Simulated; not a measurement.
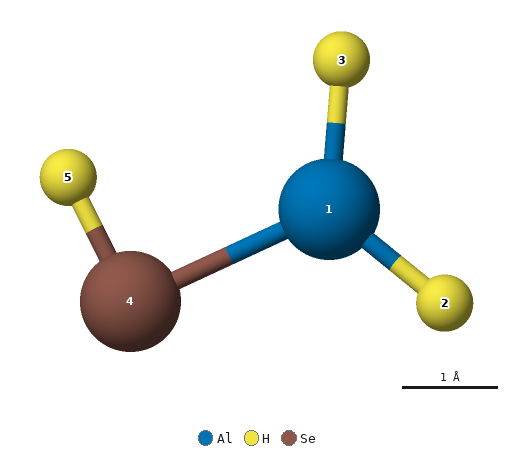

Figure 1. The input geometry (ball-and-stick view, seen on its broad side; atoms are numbered from 1 in the order of the input). Sticks mark near contacts. Bond lengths as drawn: Al–H 1.58 Å, Al–Se 2.31 Å and H–Se 1.47 Å.

**Run report: AlH3Se, single-point calculation**

AlH3Se, computed with RKS B2PLYP (frozen core)/def2-TZVPP.

The geometry comes from this level: PBE0-D4/def2-TZVP.

Input file:
```yaml
crystal:
  periodic: [false, false, false]
  atoms:
    - {symbol: Al, position_ang: [-0.749656, 0.698862, 0.023759]}
    - {symbol: H, position_ang: [-1.463529, 0.563791, -1.378915]}
    - {symbol: H, position_ang: [0.021376, 1.987474, 0.515136]}
    - {symbol: Se, position_ang: [-0.869311, -1.144257, 1.418070]}
    - {symbol: H, position_ang: [-0.095267, -0.470671, 2.469145]}
basis:
  gaussian: {orbitals: def2-TZVPP}
hamiltonian: {xc: {name: B2PLYP}}
```

Run on 4 threads of Intel Xeon, 163 GiB of memory available, shared host.

Launch command:
```bash
dft run in.yaml --threads 4 --pin off --events-out ev --progress --plain --max-ram 9574MiB
```

Log:
```
Functional definition: B2PLYP
  name "B2PLYP"
  cite "Grimme, J. Chem. Phys. 124, 034108 (2006) doi:10.1063/1.2148954"
  cite "Becke, Phys. Rev. A 38, 3098 (1988) doi:10.1103/PhysRevA.38.3098"
  cite "Lee, Yang & Parr, Phys. Rev. B 37, 785 (1988) doi:10.1103/PhysRevB.37.785"
  parameter a = 0.53
  parameter c = 0.27
  exchange = (1 - a)*b88_x + a*exact_x
  correlation = (1 - c)*lyp_c + c*(mp2_os + mp2_ss)
802 factors; integrals over basis functions are off by at most 1.2e-3 eV
mean field evaluation 1: about -71979.1506 eV, gradient 1.1e1 eV
mean field evaluation 2: about -71979.2174 eV, gradient 1.1e1 eV
mean field evaluation 4: about -71979.6214 eV, gradient 2.4e0 eV
mean field evaluation 8: about -71979.6299 eV, gradient 6.6e-2 eV
mean field evaluation 16: about -71979.6299 eV, gradient 6.1e-5 eV
mean field -71979.62994610 eV, -2645.2026109737 hartree, gradient 3.3e-6 eV, S^2 0.000000; 0 other end points of the search recorded, 0 dependent functions left out
14 core orbitals not correlated: weight in the atoms' cores, before any rotation towards them, 1.000 or more for the frozen orbitals, at most 0.000 for the correlated occupied ones
reference -71979.63009764 eV, -2645.2026165427 hartree; 11, 11 occupied and 107, 107 virtual orbitals, 802 factors
second order -11.78599495 eV of doubles, -0.00000000 eV of singles
Total energy: -71982.81231628 eV, -2645.3195609207 hartree
```

Summary:

| quantity | value |
| --- | --- |
| outcome | converged |
| total energy | −71982.8123 eV |
| mean-field energy | −71979.6301 eV |
| SCF solution under orbital rotations | stable |
| wall time | 0.95 s (CPU time 3.2 s) |
| peak memory | 0.43 GiB |
